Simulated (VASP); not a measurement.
# HfS₂: density of states by element and shell

HfS₂, trigonal, space group P3̄m1 (No. 164), a = 3.647 Å and c = 6.614 Å. Calculated in VASP with the PBE functional (9 × 9 × 5 k-points). The curves are smoothed (Gaussian, σ = 0.1 eV). Projections count the spheres around the atoms, so they don't add up to the total; percentages are shares of the projected part. Zero is the top of the valence band.

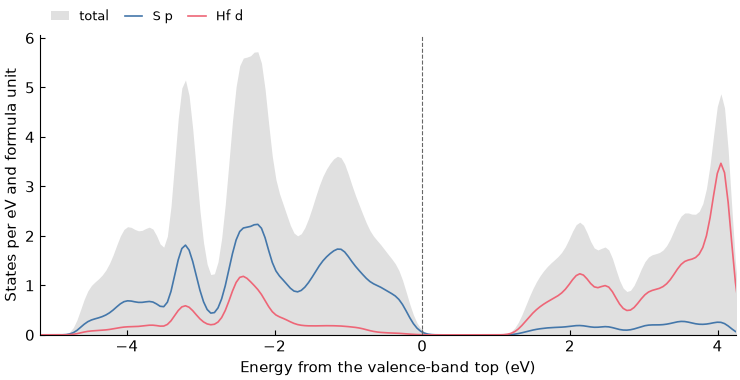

**What are the lowest empty states made of?** Mostly Hf d (84 %) with S p (15 %), counted over 1.5 eV from the edge.

**Which shell makes up most of the top of the valence band?** Nearly all S p (92 %), counted over the uppermost 1 eV.

**Read off the gap.** About 1.3 eV.

PBE as a rule gives too small a gap. The run has no spin–orbit coupling, which matters for Hf.

The run (VASP, SCF and DOS, PBE, HfS2, 3 atoms, k-mesh 9×9×5, cutoff 400 eV) took 47 s on 2 MPI ranks of AMD EPYC 7R43 (Zen 3), shared host.
